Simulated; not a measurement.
# How BaHfO₃ refracts light

BaHfO₃ (space group P4mm, No. 99), a = 4.170 Å and c = 4.170 Å. The run used LDA, for independent particles, on a mesh of 6 × 6 × 6 k-points, with Gaussian lines of 0.25 eV full width. The curves follow from the dielectric function.

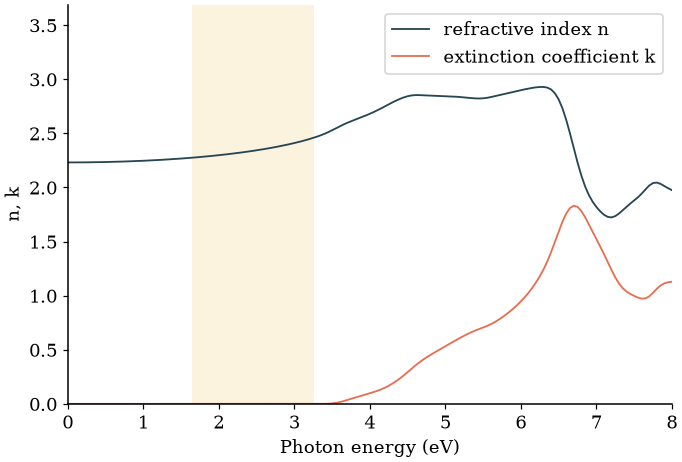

Far below the gap n is 2.23, and at 3 eV it has grown to 2.41. The smallest vertical gap on the mesh is 3.60 eV. n is largest at 6.3 eV, with 2.93. Past its maximum n falls steeply while k is large: the anomalous dispersion of a strong absorption band. Visible light is shaded. All of it lies below the calculated gap, so a perfect crystal would be colourless at this level.

Weak waves in the curves can still stem from the k-mesh. Excitons, which would raise the index near the gap, are left out. Local fields are left out too. LDA as a rule gives too small a gap, and with it too large a refractive index. Spin–orbit coupling, sizeable for Hf, isn't included. The structure is taken as given: this run doesn't tell whether it is the form that the compound takes at room conditions.

Run time: 50 s on 4 threads of Arm Neoverse V2, shared host (SCF and optical response, LDA, BaHfO3, 5 atoms, k-mesh 6×6×6, cutoff 420 eV, dense mesh 6×6×6).
